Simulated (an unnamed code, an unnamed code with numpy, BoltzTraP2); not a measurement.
## AlGaN2: electron mobility, acoustic against temperature, fitted and tested on a withheld row

System: AlGaN2, 1 Al, 1 Ga and 2 N in the cell, space group P3m1. Cell as run: a = 3.119, b = 3.119, c = 5.053 Å, angles 90.0, 90.0, 120.0°, 4 atoms. From the study “What limits the mobility in AlGaN2”.

Method: DFT LDA, scalar-relativistic, plane waves, PAW (unnamed code). Settings shared by all rows: cutoff 420 eV. The relaxation-time mobilities include in-scattering, computed again from the inputs after a first pass without it. The continuum model cannot tell whether a carrier traps itself on a few atoms, as holes do in many halides and oxides. Two models stand side by side: the polaron model dresses the carrier and counts polar modes alone, while the relaxation-time model keeps the bare mass and adds acoustic and impurity scattering, so their mobilities need not agree. Hellwarth's formula also reads low where kT is well under the phonon energy, by about 3kT/2ħω. These are closed-form models on parabolic, isotropic bands, good for trends.

Models at n = N_ionised = 1e16 cm^-3; no intervalley or optical deformation scattering.

Computed values, one withheld:

```
temperature (K)  electron mobility, acoustic (cm²/Vs)
            100                                 89800
            150                                 49000
            200                                 31800
            300                                 17300
            400                                 11300
            500                                     ?
            700                                  4860
```

Fit the rows given and predict the electron mobility, acoustic at temperature = 500 K.

**Law.** Phonon-limited mobilities often follow a power of the temperature over a limited range, a straight line of ln μ against ln T. Only rows from 200 K up are used. In symbols, ln μ = c0 + c1 ln T, with electron mobility, acoustic in cm²/Vs.

**Fit.** Least squares on 4 rows: the means are 5.88617 for ln T and 9.48677 for ln μ; the sums about the means are Sxx = 0.832076 and Sxy = -1.24695. So c1 = Sxy/Sxx = -1.4986 and c0 = 9.48677 − c1 × 5.88617 = 18.308.

```
temperature (K)    ln T     ln μ  computed      fit  computed − fit
            200  5.2983  10.3672     31800  31823.7           -23.7
            300  5.7038   9.7585     17300  17331.6           -31.6
            400  5.9915   9.3326     11300  11261.4            38.6
            700  6.5511   8.4888      4860   4868.4            -8.4
```

The exponent is c1 = -1.5, so μ goes as T^-1.5 over this range. This recovers the T^(−3/2) law that the deformation-potential formula has built in.

**Prediction.** At temperature = 500 K, ln T = 6.2146, the fit gives ln μ = 8.9948, so the law predicts 8061.1 cm²/Vs. The computed value is 8050 cm²/Vs, 11.1 below the prediction (0.1 % of it). The row lies between fitted rows, so this is an interpolation.

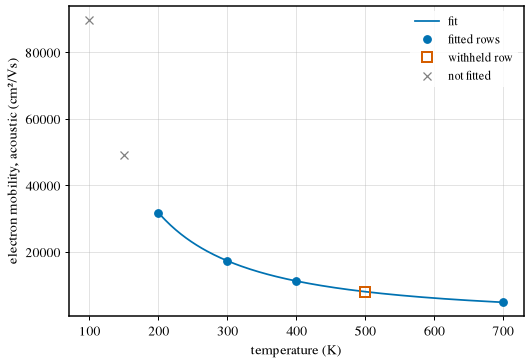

The rows, the fitted law and the withheld row.

Wall times in the study that this comes from, which may hold more runs than are used here (LDA, AlGaN2, 4 atoms), all on 2 threads of Arm Neoverse V2, shared host:

| program | run | k-mesh | cutoff | dense mesh | runs | wall time |
| --- | --- | --- | --- | --- | --- | --- |
| unnamed code | SCF | 6×6×4 | 420 eV | – | 1 | 1.4 s |
| unnamed code | cell relaxation | 9×9×6 | 420 eV | – | 2 | 6.8 to 20 s each |
| unnamed code | SCF, dense-mesh levels and bands, from a saved state | 9×9×6 | 420 eV | 18×18×10 | 1 | 13 s |
| unnamed code | SCF and states at listed k-points, from a saved state | 9×9×6 | 420 eV | – | 1 | 5.9 s |
| BoltzTraP2 | BoltzTraP2 interpolation and integration | – | – | 18×18×10 | 1 | 5.3 s |
| unnamed code | relaxation of atoms and states at listed k-points | 6×6×4 | 420 eV | – | 6 | 3.5 to 10 s each |
| unnamed code | DFPT phonons | 9×9×6 | 420 eV | – | 1 | 1.9 min |

[Launcher and loader lines and one remark on files are left out of these logs.]

[Logs are printed without paths, hosts, clocks, repeated set-up lines and the standing remarks that a program may print on its own settings, such as how far it seeks lower states.]

[Hosts, paths, dates, database ids (printed as entryN), source tags and the programs' standing remarks are cut or masked in the printed files.]
